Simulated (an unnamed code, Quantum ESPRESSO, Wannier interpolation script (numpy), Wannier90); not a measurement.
**VRu: intrinsic Hall effects**

Aim: the intrinsic anomalous Hall and Nernst conductivities of VRu, and how far they are converged.

Method: PBE, plane waves, spinors with spin–orbit coupling; Wannier interpolation on the unnamed code's states.

## (1) Set-up

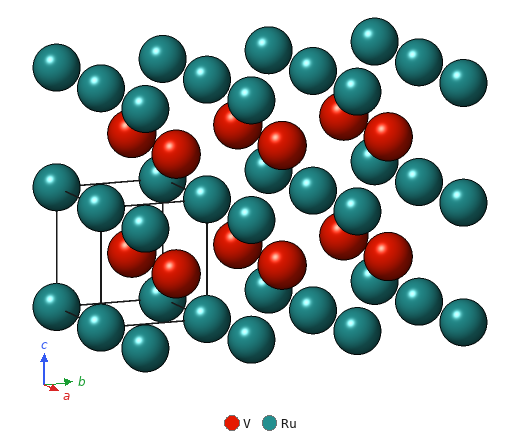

The cell as given, slightly off an axis (vanadium red, ruthenium teal). 2×3×2 cells are drawn. Some periodic images of atoms are drawn too.

The cell is taken from the Crystallography Open Database. 

## (2) The state with spin–orbit coupling

Anomalous and spin Hall currents need spin–orbit coupling here, so the states are spinors from the start. The run fixes the density and the energy scale for the windows of the Wannier step. With the coupling on, the direction of the moments lowers the symmetry and decides which components may be finite. A path through the zone is solved too, as a test for the model.

Starting order: parallel moments, majority spin along (0.00, 0.00, 1.00).

input.yaml reads:

```yaml
crystal:
  lattice:
    - [2.944, 0.0, 0.0]
    - [0.0, 2.944, 0.0]
    - [0.0, 0.0, 3.126]
  atoms:
    - { symbol: V, position: [0.5, 0.5, 0.5], spin: 1.5, spin_axis: [0.0, 0.0, 1.0] }
    - { symbol: Ru, position: [0.0, 0.0, 0.0], spin: 1.5, spin_axis: [0.0, 0.0, 1.0] }
kpoints:
  mp_grid: { grid: [7, 7, 7] }
  band_path:
    path:
      - [0.0, 0.0, 0.0]
      - [0.0, 0.5, 0.0]
      - [0.5, 0.5, 0.0]
      - [0.0, 0.0, 0.0]
      - [0.0, 0.0, 0.5]
      - [0.0, 0.5, 0.5]
    npoints: 15
scf:
  occupations: { method: fermi_dirac, width: 0.05 }
  n_extra_bands: 25
  max_iter: 120
hamiltonian:
  xc: pbe
  pseudopotentials: { kind: nc_fr }
magnetization:
  noncollinear: true
  spin_orbit: true
basis:
  ecutwfc: "600 eV"
output:
  write_bands: true
  eigenvalues: true
checkpoint:
  write: ck
```

On the command line:

```
> dft run input.yaml --threads 2 --pin off --max-ram 6144MiB --backend cpu --events-out ev --progress --plain --runs-dir out
```

Numbers of over 12 decimals in the logs are rounded to 6 here.

The log of the run:

```text
Warning: basis.ecutwfc = 600 eV is below the records' recommended 1142.878222 eV, and the density's cutoff is lower with it unless basis.ecutrho_ratio is high enough to keep the records' density cutoff: compare with a run at a higher cutoff
Warning: basis.ecutrho_ratio 4 (ecutrho = 2400 eV, dense FFT grid 24×24×25): the grid does not resolve the core-correction charge of V (measure 0.44 e/Å^2.5); warned from 0.08. The energy and each atom's force then go with where the atoms sit on the grid: [figures from the program's tests cut] If this deck is also warned that a cutoff or its ratio is below what is recommended, mend that before anything below. First try basis.xc_grid, which is 1 on this run (the dense grid itself), where it is not refused (2, then 3). Above 1 the core-correction charge is laid on the exchange–correlation grid, and this warning is never given, whether or not the level is enough: [rest of the remark cut]
scf.n_extra_bands = 25 over 29 filled bands (N_el = 29.0): the run solves 54 bands
Engine: dft, aarch64-unknown-linux-gnu
Pseudopotentials: kind: nc_fr
Pseudopotential: V, nc_fr, valence charge 13, recommended cutoff 1142.878222 eV (normal), V.nc_fr.paw (PseudoDojo's, or run here from an input of PseudoDojo's: the run reads no file of this project's for it)
Pseudopotential: Ru, nc_fr, valence charge 16, recommended cutoff 1142.878222 eV (normal), Ru.nc_fr.paw (PseudoDojo's, or run here from an input of PseudoDojo's: the run reads no file of this project's for it)
Functional definition: PBE
  parameter kappa = 0.804
  parameter beta = 0.066725
  exchange = pbe_x(kappa = kappa, mu = beta*pi^2/3)
  correlation = pbe_c(beta = beta)
Crystal: 2 atoms, lattice volume = 27.093 Å³
Basis set: ecut = 600 eV, 913 PW (Γ)
Bands: 54, of which v1, the nominal top of the filled ones, is band 29 counted from 1 (28 counted from 0)
Symmetry: 8 space group operations + 8 with time reversal
Magnetic group: BNS 123.345 (UNI 1005), of the structure as read, at distance tolerance 3.0e-5 Å
k-points: 40 of 343 (time reversal used)
Projection manifold: j_resolved (fully-relativistic pseudo-atomic orbitals)
Non-local potential: V, projectors of the file, l = 0: 2, l = 1: 4, l = 2: 4
Non-local potential: Ru, projectors of the file, l = 0: 2, l = 1: 4, l = 2: 4
Initial density: superposition of atomic densities (chi_scale 0.1, normalization cell)
Starting moments: Σ|m| = 3 μB on 2 of 2 sites
Initial wavefunctions: pseudopotential atomic-orbital guess
Functional: x = pbe(κ = 0.804, μ = 0.219515), c = pbe(β = 0.066725)
SCF iter   1: F=—  HF=-4754.583466 eV  |F-HF|=—  |Δ(HF+E_count)|=         —  Δρ=1.68e-1  dr2=6.74e0  dr2_m=1.75e0  ethr=3.10e-3  |M|=9.16e-1 ∫|m|=9.20e-1 μB  |m|>n=0.0e0 m-floor=0.0e0 τ_xc=0.0e0 mc-row=0.0e0  β_m=0.30  ⟨swp⟩=11.5  Hψ=15736  notcnv=0  defer=439
preconditioner: auto → none  [metal: Δε(μ)=0.004 eV  Ē_g=13.122 eV  σ=0.050 eV  W_gap=0.02  n_scr=6 (ndim 8)  ℏωp=25.7 eV  f_vac=0.000  D(μ)=1.99/eV (n_scr^D=26)  sad-step TF]
SCF iter   2: F=—  HF=-4753.677077 eV  |F-HF|=—  |Δ(HF+E_count)|=   9.06e-1  Δρ=1.23e-1  dr2=1.92e0  dr2_m=9.36e-1  ethr=3.10e-3  |M|=8.52e-1 ∫|m|=8.58e-1 μB  |m|>n=0.0e0 m-floor=0.0e0 τ_xc=6.3e-4 mc-row=0.0e0  β_m=0.30  ⟨swp⟩=3.0  Hψ=3754  notcnv=0  defer=588
SCF iter   3: F=—  HF=-4753.573229 eV  |F-HF|=—  |Δ(HF+E_count)|=   1.04e-1  Δρ=1.05e-1  dr2=4.40e0  dr2_m=4.19e-1  ethr=3.10e-3  |M|=8.96e-1 ∫|m|=9.01e-1 μB  |m|>n=0.0e0 m-floor=0.0e0 τ_xc=8.8e-4 mc-row=0.0e0  β_m=0.30  ⟨swp⟩=3.3  Hψ=3395  notcnv=0  defer=588
SCF iter   4: F=—  HF=-4753.265151 eV  |F-HF|=—  |Δ(HF+E_count)|=   3.08e-1  Δρ=6.21e-2  dr2=4.68e-2  dr2_m=2.39e-1  ethr=3.10e-3  |M|=8.29e-1 ∫|m|=8.39e-1 μB  |m|>n=0.0e0 m-floor=0.0e0 τ_xc=9.8e-4 mc-row=0.0e0  β_m=0.30  ⟨swp⟩=2.3  Hψ=2918  notcnv=0  defer=571
SCF iter   5: F=—  HF=-4753.307190 eV  |F-HF|=—  |Δ(HF+E_count)|=   4.20e-2  Δρ=4.73e-2  dr2=9.10e-2  dr2_m=1.39e-1  ethr=1.61e-4  |M|=7.78e-1 ∫|m|=7.91e-1 μB  |m|>n=0.0e0 m-floor=0.0e0 τ_xc=1.1e-3 mc-row=0.0e0  β_m=0.30  ⟨swp⟩=3.2  Hψ=3041  notcnv=0  defer=571
SCF iter   6: F=—  HF=-4753.320391 eV  |F-HF|=—  |Δ(HF+E_count)|=   1.32e-2  Δρ=3.62e-2  dr2=4.84e-4  dr2_m=8.14e-2  ethr=1.61e-4  |M|=7.37e-1 ∫|m|=7.54e-1 μB  |m|>n=0.0e0 m-floor=0.0e0 τ_xc=1.1e-3 mc-row=0.0e0  β_m=0.30  ⟨swp⟩=2.0  Hψ=1878  notcnv=0  defer=571
SCF iter   7: F=—  HF=-4753.332328 eV  |F-HF|=—  |Δ(HF+E_count)|=   1.19e-2  Δρ=2.90e-2  dr2=1.04e-4  dr2_m=5.21e-2  ethr=1.67e-6  |M|=6.88e-1 ∫|m|=7.13e-1 μB  |m|>n=0.0e0 m-floor=0.0e0 τ_xc=1.2e-3 mc-row=0.0e0  β_m=0.30  ⟨swp⟩=2.8  Hψ=3061  notcnv=0  defer=565
SCF iter   8: F=—  HF=-4753.340146 eV  |F-HF|=—  |Δ(HF+E_count)|=   7.82e-3  Δρ=2.35e-2  dr2=6.95e-5  dr2_m=3.42e-2  ethr=3.59e-7  |M|=6.44e-1 ∫|m|=6.78e-1 μB  |m|>n=0.0e0 m-floor=0.0e0 τ_xc=1.2e-3 mc-row=0.0e0  β_m=0.30  ⟨swp⟩=2.2  Hψ=3068  notcnv=0  defer=561
Mixer restart at iter 8: flushing history
spin-set hold released at iteration 8 (site moments contracting): the magnetisation degrees of freedom join the quasi-Newton model from the next iteration; the mixer history was flushed
SCF iter   9: F=—  HF=-4753.345458 eV  |F-HF|=—  |Δ(HF+E_count)|=   5.31e-3  Δρ=1.93e-2  dr2=1.08e-4  dr2_m=2.31e-2  ethr=2.40e-7  |M|=6.06e-1 ∫|m|=6.49e-1 μB  |m|>n=0.0e0 m-floor=0.0e0 τ_xc=1.2e-3 mc-row=0.0e0  β_m=0.50  ⟨swp⟩=2.0  Hψ=3039  notcnv=0  defer=561
[...]
SCF iter  13: F=—  HF=-4753.360275 eV  |F-HF|=—  |Δ(HF+E_count)|=   7.64e-4  Δρ=1.83e-3  dr2=7.02e-5  dr2_m=2.07e-4  ethr=2.40e-7  |M|=3.40e-1 ∫|m|=4.08e-1 μB  |m|>n=0.0e0 m-floor=0.0e0 τ_xc=7.8e-4 mc-row=0.0e0  β_m=0.90  ⟨swp⟩=2.8  Hψ=3389  notcnv=0  defer=547
SCF iter  14: F=—  HF=-4753.360688 eV  |F-HF|=—  |Δ(HF+E_count)|=   4.13e-4  Δρ=9.35e-4  dr2=1.94e-4  dr2_m=4.44e-5  ethr=2.40e-7  |M|=2.94e-1 ∫|m|=3.44e-1 μB  |m|>n=0.0e0 m-floor=0.0e0 τ_xc=5.5e-4 mc-row=0.0e0  β_m=0.77  ⟨swp⟩=3.0  Hψ=3365  notcnv=0  defer=547
SCF iter  15: F=—  HF=-4753.360678 eV  |F-HF|=—  |Δ(HF+E_count)|=   9.98e-6  Δρ=4.84e-4  dr2=7.42e-6  dr2_m=1.46e-5  ethr=2.40e-7  |M|=2.76e-1 ∫|m|=3.18e-1 μB  |m|>n=0.0e0 m-floor=0.0e0 τ_xc=4.6e-4 mc-row=0.0e0  β_m=0.83  ⟨swp⟩=2.3  Hψ=3006  notcnv=0  defer=547
SCF iter  16: F=—  HF=-4753.360693 eV  |F-HF|=—  |Δ(HF+E_count)|=   1.52e-5  Δρ=1.18e-4  dr2=5.50e-7  dr2_m=8.67e-7  ethr=2.56e-8  |M|=2.77e-1 ∫|m|=3.16e-1 μB  |m|>n=0.0e0 m-floor=0.0e0 τ_xc=4.3e-4 mc-row=0.0e0  β_m=0.89  ⟨swp⟩=2.2  Hψ=2916  notcnv=0  defer=547
SCF iter  17: F=—  HF=-4753.360694 eV  |F-HF|=—  |Δ(HF+E_count)|=   7.52e-7  Δρ=3.85e-5  dr2=2.35e-7  dr2_m=9.29e-8  ethr=1.90e-9  |M|=2.77e-1 ∫|m|=3.15e-1 μB  |m|>n=0.0e0 m-floor=0.0e0 τ_xc=4.2e-4 mc-row=0.0e0  β_m=0.80  ⟨swp⟩=2.8  Hψ=3320  notcnv=0  defer=547
SCF iter  18: F=—  HF=-4753.360694 eV  |F-HF|=—  |Δ(HF+E_count)|=   4.34e-8  Δρ=4.14e-5  dr2=6.91e-7  dr2_m=2.27e-8  ethr=8.11e-10  |M|=2.77e-1 ∫|m|=3.16e-1 μB  |m|>n=0.0e0 m-floor=0.0e0 τ_xc=4.2e-4 mc-row=0.0e0  β_m=0.65  ⟨swp⟩=2.0  Hψ=2399  notcnv=0  defer=547
SCF iter  19: F=—  HF=-4753.360694 eV  |F-HF|=—  |Δ(HF+E_count)|=   6.30e-9  Δρ=4.00e-5  dr2=6.67e-7  dr2_m=1.61e-8  ethr=8.11e-10  |M|=2.77e-1 ∫|m|=3.15e-1 μB  |m|>n=0.0e0 m-floor=0.0e0 τ_xc=4.2e-4 mc-row=0.0e0  β_m=0.49  ⟨swp⟩=2.1  Hψ=2198  notcnv=0  defer=547
SCF iter  20: F=—  HF=-4753.360694 eV  |F-HF|=—  |Δ(HF+E_count)|=   3.20e-8  Δρ=1.65e-5  dr2=1.15e-7  dr2_m=4.95e-9  ethr=8.11e-10  |M|=2.77e-1 ∫|m|=3.15e-1 μB  |m|>n=0.0e0 m-floor=0.0e0 τ_xc=4.2e-4 mc-row=0.0e0  β_m=0.67  ⟨swp⟩=1.2  Hψ=1629  notcnv=0  defer=547
SCF iter  21: F=—  HF=-4753.360694 eV  |F-HF|=—  |Δ(HF+E_count)|=   3.90e-9  Δρ=3.93e-6  dr2=6.09e-9  dr2_m=6.06e-10  ethr=3.45e-10  |M|=2.77e-1 ∫|m|=3.15e-1 μB  |m|>n=0.0e0 m-floor=0.0e0 τ_xc=4.2e-4 mc-row=0.0e0  β_m=0.80  ⟨swp⟩=15.6  Hψ=11976  notcnv=0
SCF iter  22: F=-4753.360694 eV  HF=-4753.360694 eV  |F-HF|=2.18e-11  |Δ(HF+E_count)|=  5.29e-10  Δρ=1.19e-6  dr2=9.87e-11  dr2_m=9.07e-11  ethr=2.10e-11  |M|=2.77e-1 ∫|m|=3.15e-1 μB  |m|>n=0.0e0 m-floor=0.0e0 τ_xc=4.2e-4 mc-row=0.0e0  ⟨swp⟩=3.0  Hψ=3925  notcnv=0
SCF 1 converged in 22 iterations: F = -4753.360694 eV  dr2 = 9.87e-11
NSCF: frozen V_eff on 76 k-points
SCF converged after 22 iterations
Magnetization: |M| = 0.2768 μB,  M = (+0.0000, +0.0000, +0.2768) μB
Absolute magnetization: 0.3151 μB (∫|m|)
  site 0: m = (-0.0000, +0.0000, +0.2437) μB, |m| = 0.2437 μB  (R = 1.07 Å)
  site 1: m = (+0.0000, +0.0000, +0.0043) μB, |m| = 0.0043 μB  (R = 1.07 Å)
Free energy (F): -4753.360694 eV
Harris-Foulkes:  -4753.360694 eV  (|F-HF|=2.18e-11)
Internal energy: -4753.336872 eV  (E = F + TS)
E sigma→0 (E₀):  -4753.348783 eV
Entropy (-TS):   -0.023822 eV (-11.911 meV/atom)
Fermi energy:    20.966417 eV
--- Per-component energies (eV) ---
  E_band       = -211.599457
  E_kinetic    = 1687.398755
  E_local      = -2988.292068  (includes V_loc(G=0)·N_el)
  E_nonlocal   = 240.709496
  E_hartree    = 770.854294
  E_xc         = -773.898543
  E_vxc        = -693.124033  (∫ρ·V_xc dr)
  E_ewald      = -3690.108806
  E_smearing   = -0.023822  (= −TS)
  E_closure    = 0.000000  (closes the sum)
  Σ components = -4753.360694   (vs F -4753.360694, Δ=0.00e0)
--- Band table (eV; the first three rows and the last of 40) ---
  k-point 0: bands = [... 25 lower, 18.7995, 19.2269, 19.2986, 21.3010, 21.4388, 21.9098, 22.0485, 23.1221, ... 21 higher]
  k-point 1: bands = [... 25 lower, 18.8006, 19.3675, 19.4347, 20.9755, 21.1127, 21.9326, 22.0707, 22.6046, ... 21 higher]
  k-point 2: bands = [... 25 lower, 18.8817, 19.7693, 19.8168, 20.1211, 20.2578, 21.5851, 21.6720, 21.8156, ... 21 higher]
  k-point 39: bands = [... 25 lower, 18.7270, 18.7986, 18.9085, 21.0776, 21.1616, 21.5238, 21.5806, 22.3328, ... 21 higher]
```

Elapsed: 36 s, on 2 threads of Arm Neoverse V1, shared host; peak memory 0.39 GiB.

Read from the output:

```yaml
fermi_energy: 20.97 eV
magnetization: 0.2768 μB
```

Spin moment about the atom, smooth weight 0.5 Å wide by atom:

```tsv
atom	x (μB)	y (μB)	z (μB)	size
V1	0.000	0.000	0.227	0.227
Ru2	0.000	0.000	0.015	0.015
```

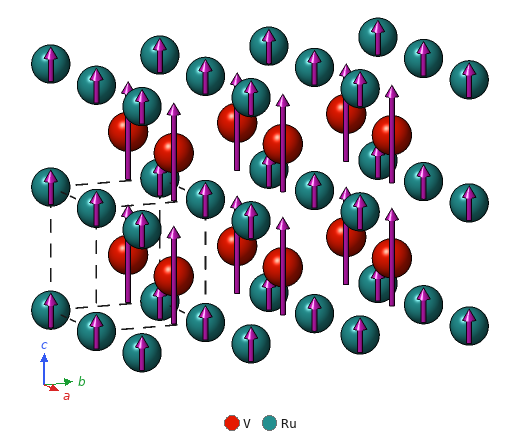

Spin moment about the atom, smooth weight 0.5 Å wide as arrows, the longest 0.227 μB. Each arrow also spans its atom, so small moments look longer than they are. 2×3×2 cells are drawn. Some periodic images of atoms are drawn too.

The largest moment ends at 0.23 μB, far under the largest typed one.

The cutoff lies under the one recommended for these potentials, to save time; total energies need not be converged at it.

## (3) Overlaps and projections

The dense sums are done on a tight-binding model made from this coarse mesh. The frozen window covers the Fermi energy, where the model has to be best; the outer window reaches high to give the trial orbitals states to project on.

Trial orbitals: V 4s, V 4p, V 3d, Ru 5s, Ru 5p and Ru 4d (36 spinor functions). The windows are counted from the Fermi energy of the run before: outer to 43.8 eV above it, frozen to 3.0 eV.

input.yaml, the sections that differ from step 2:

```yaml
kpoints:
  mp_grid: { grid: [7, 7, 7] }
checkpoint:
  read: ck
  post_process_only: true
output:
  wannier:
    kmesh: [5, 5, 5]
    projections:
      - { species: V, l: s, shell: 4 }
      - { species: V, l: p, shell: 4 }
      - { species: V, l: d, shell: 3 }
      - { species: Ru, l: s, shell: 5 }
      - { species: Ru, l: p, shell: 5 }
      - { species: Ru, l: d, shell: 4 }
    seedname: w
    disentanglement: { window: [12.78, 64.75], frozen_window: [12.78, 23.97] }
# crystal, scf, hamiltonian, magnetization, basis: as in step 2
```

The log of the run:

```text
[...]
V: the file doesn't list 4p, so it is added from the neutral free atom
Ru: the file doesn't list 5p, so it is added from the neutral free atom
[...]
Crystal: 2 atoms, lattice volume = 27.093 Å³
Basis set: ecut = 600 eV, 913 PW (Γ)
Bands: 54, of which v1, the nominal top of the filled ones, is band 29 counted from 1 (28 counted from 0)
Symmetry: 8 space group operations + 8 with time reversal
[...]
k-points: 40 of 343 (time reversal used)
Projection manifold: j_resolved (fully-relativistic pseudo-atomic orbitals)
[...]
Stability of the state it starts from, as read at its close in the noncollinear treatment: not read negative (Ritz values of 1 − χ₀K, real part plus size of imaginary part, from 0.17 to 0.19, by its mixing steps under the symmetry group of the SCF that read it)
Starting moments: Σ|m| = 3 μB on 2 of 2 sites; this step starts from the density that it was given
[...]
NSCF: frozen V_eff on 40 k-points
SCF 1: post-processed at a frozen density
[...]
WARN: eigensolver did not converge (k=8): 2 band(s) unlocked after 20 sweeps at ethr=1.89e-12 eV (storage-precision floor; scheduled 1.00e-12 eV) (lowest unlocked band 52, counted from 0; max residual 3.65e-4 eV among the unlocked bands, 3.65e-4 eV over every band; other slots of this pass that fall short are told together in one closing line; warning suppressed until the next SCF loop or pass starts)
WARN: eigensolver did not converge in 6 slots of this pass, the one above among them; of largest residual over every band (k=16): 2 band(s) unlocked (lowest unlocked band 52, counted from 0; max residual 8.26e-4 eV among the unlocked bands, 8.26e-4 eV over every band); of lowest unlocked band (k=8): band 52
the Wannier pass solved 21 of the 125 points of its mesh, and has the states at the others by symmetry: states obtained by the crystal's operations at points that were solved too leave a residual of 8.77e-13 eV (read by the count's bands and the next), within 8.33e-6 eV
[...]
post-processed at a frozen density (a non-self-consistent diagonalisation pass)
Frozen density: held to its close (this run's Kohn–Sham map moves it by 1.017 times the closing residual that it is held to, a close tighter than 2.5e-8 e/Å³ being held as that figure; up to 4 times is held)
Magnetization: |M| = 0.2768 μB,  M = (+0.0000, +0.0000, +0.2768) μB
Absolute magnetization: 0.3151 μB (∫|m|)
  site 0: m = (-0.0000, -0.0000, +0.2437) μB, |m| = 0.2437 μB  (R = 1.07 Å)
  site 1: m = (-0.0000, +0.0000, +0.0043) μB, |m| = 0.0043 μB  (R = 1.07 Å)
Free energy (F): -4753.360694 eV
[...]
Internal energy: -4753.336872 eV  (E = F + TS)
E sigma→0 (E₀):  -4753.348783 eV
Entropy (-TS):   -0.023822 eV (-11.911 meV/atom)
Fermi energy:    20.966417 eV
[...]
--- Band table (eV; the first three rows and the last of 40) ---
  k-point 0: bands = [... 25 lower, 18.7995, 19.2269, 19.2986, 21.3010, 21.4388, 21.9098, 22.0485, 23.1221, ... 21 higher]
  k-point 1: bands = [... 25 lower, 18.8006, 19.3675, 19.4347, 20.9755, 21.1127, 21.9326, 22.0707, 22.6046, ... 21 higher]
  k-point 2: bands = [... 25 lower, 18.8817, 19.7693, 19.8168, 20.1211, 20.2578, 21.5851, 21.6720, 21.8156, ... 21 higher]
  k-point 39: bands = [... 25 lower, 18.7270, 18.7986, 18.9085, 21.0776, 21.1616, 21.5238, 21.5806, 22.3328, ... 21 higher]
```

The job ended after 63 s (2 threads; peak memory 0.95 GiB).

The run warns that some states missed the solver's threshold; the test on the path below shows whether that reached the model.

The run wrote the overlaps, projections and energies for the next step.

[end of part 1 of 3]

[Logs and program files are shortened in this print: banners, set-up blocks, solver, clock and traceback lines can be left out without a mark of their own.]

[Logs are printed without paths, hosts, clocks, repeated set-up lines and the standing remarks that a program may print on its own settings, such as how far it seeks lower states.]

[Hosts, paths, dates, database ids (printed as entryN), source tags and the programs' standing remarks are cut or masked in the printed files.]

[Where a cell is said to come from a database of computed structures, the database is the Materials Project.]

[Lattice constants of own cells that a recipe calls measured were typed without a cited source.]

[This study's Quantum ESPRESSO runs used version 7.5.]
